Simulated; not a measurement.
# The band structure of BN

BN (space group R3m, No. 160); a = 2.489 Å and c = 9.672 Å. These bands were taken from an LDA calculation by the program (a plane-wave cutoff of 1143 eV and 12 × 12 × 12 k-points). Dots are the computed points. Zero is the top of the valence band.

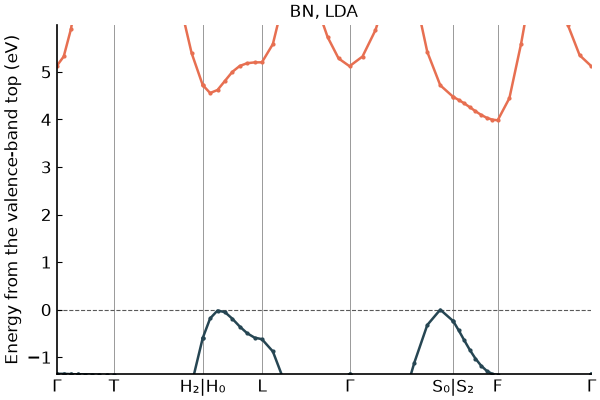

## Read from the plot

1. Where on the path is the highest filled state?
2. Where does the lowest empty state lie?
3. Is the gap on this path direct, and how large is it?

## Answers

1. Between S₀ and Γ (about 13 % of the way from S₀).
2. At F.
3. Indirect, 3.98 eV; the smallest vertical gap is 4.64 eV.

LDA as a rule gives too small a gap, so the measured one is probably larger.

The run (SCF, dense-mesh levels and bands, from a saved state, LDA, BN, 2 atoms, k-mesh 12×12×12, cutoff 1142.9 eV, dense mesh 18×18×18) took 17 s on 4 threads of AMD EPYC (Zen 3), shared host. The earlier runs whose files it reads are not counted.
